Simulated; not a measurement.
System: Dy (P6_3/mmc), space group P6_3/mmc.

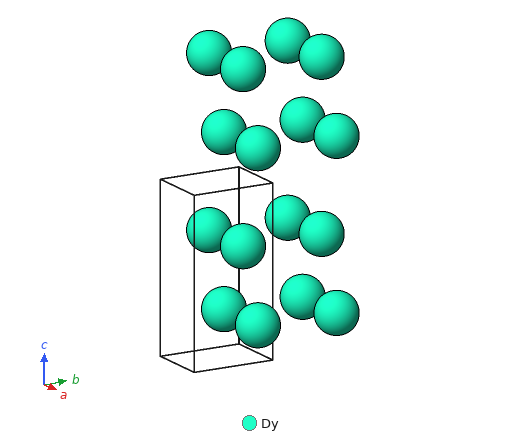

The structure (dysprosium teal). 2×2×2 cells are drawn.

```yaml
crystal:
  lattice:
    - [3.61187, 0.00000, 0.00000]
    - [-1.80593, 3.12797, 0.00000]
    - [0.00000, 0.00000, 5.60121]
  atoms:
    - { symbol: Dy, position: [0.33333, 0.66667, 0.25000] }
    - { symbol: Dy, position: [0.66667, 0.33333, 0.75000] }
```

Computed with an electronic-structure code: DFT PBE, scalar-relativistic, plane waves, norm-conserving pseudopotentials, 4f of the trivalent lanthanide in the core. Settings: cutoff 625.862 eV, 9×9×6 k-mesh, Methfessel-Paxton occupations, smearing width 0.2 eV, 12×12×8 scattering mesh, 3×3×2 q-mesh. This run has no spin polarisation, although Dy can carry a moment. The resistivity is not converged: the component that moves most changes by 43 % between the two finest meshes at 300 K.

Phonon-limited, linearised Boltzmann equation on a 12x12x8 mesh.

**Question.** Give the resistivity against temperature at this level of theory.

Above the Debye range the phonon population grows as T, and so does the scattering: the resistivity is close to linear in T. The resistivity is 66.8 μΩ cm at 300 K (along x), going as T^1.0 above 200 K; 39.2 μΩ cm at 300 K (along z), going as T^1.0 above 200 K.

Table of resistivity by temperature; values in μΩ cm:

```
temperature (K)  along x  along z
             20    0.670    0.393
             50     7.62     4.66
             80     15.4     9.42
            100     20.4     12.4
            150     32.3     19.5
            200     43.8     26.2
            273     60.6     35.8
            300     66.8     39.2
            400     89.8     51.8
            500      113     64.3
            600      137     76.7
            800      184      102
```

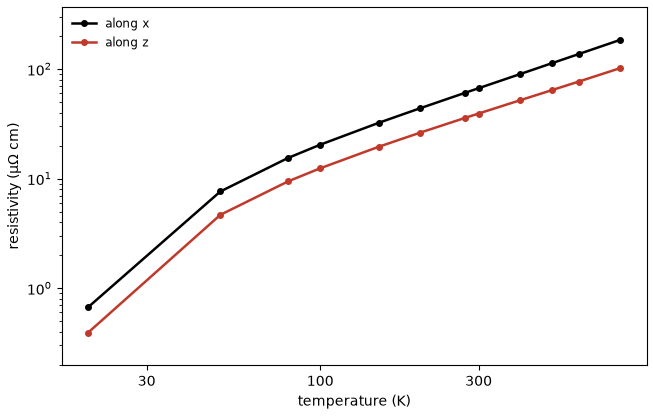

Resistivity, plotted against temperature.

The run (DFPT phonons and electron-phonon coupling, PBE, Dy, 2 atoms, k-mesh 9×9×6, cutoff 625.9 eV, q-mesh 3×3×2, dense mesh 12×12×8) took 5.5 min on 4 threads of Arm Neoverse V1, shared host.

[Logs are printed without paths, hosts, clocks, repeated set-up lines and the standing remarks that a program may print on its own settings, such as how far it seeks lower states.]

[Hosts, paths, dates, database ids (printed as entryN), source tags and the programs' standing remarks are cut or masked in the printed files.]
